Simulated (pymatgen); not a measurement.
# BaGe₆ seen with X-rays and with neutrons

BaGe₆ in the orthorhombic space group Cmcm, with a = 4.769 Å, b = 10.777 Å and c = 12.385 Å. The two patterns below are simulations from the same structure, for Cu Kα₁ radiation (1.5406 Å) and neutrons of 2.52 Å (without magnetic scattering). The axis d doesn’t depend on the wavelength, so lines of the same planes stand at the same place.

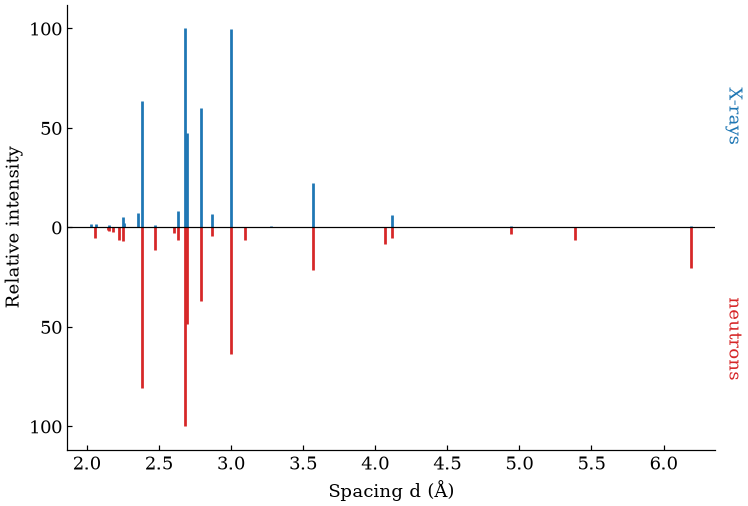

(024), at d = 2.685 Å, is the strongest line with both in the range shown. (113) goes from 100 % with X-rays to 64 % with neutrons. X-rays scatter from electrons, so Ba with 56 of them outweighs Ge with 32, and the atoms' scattering falls off towards small d. Neutrons scatter from nuclei, without such a fall-off, and with scattering lengths that have nothing to do with the number of electrons: 5.1 fm for Ba and 8.2 fm for Ge. Both patterns are scaled to their strongest line in the range shown, and some weak lines are left out.

Run times and hardware (pymatgen, BaGe6), all on 1 thread of Arm Neoverse V1, shared host:

| run | wall time |
| --- | --- |
| X-ray powder pattern | 1.4 s |
| neutron powder pattern | 1.4 s |
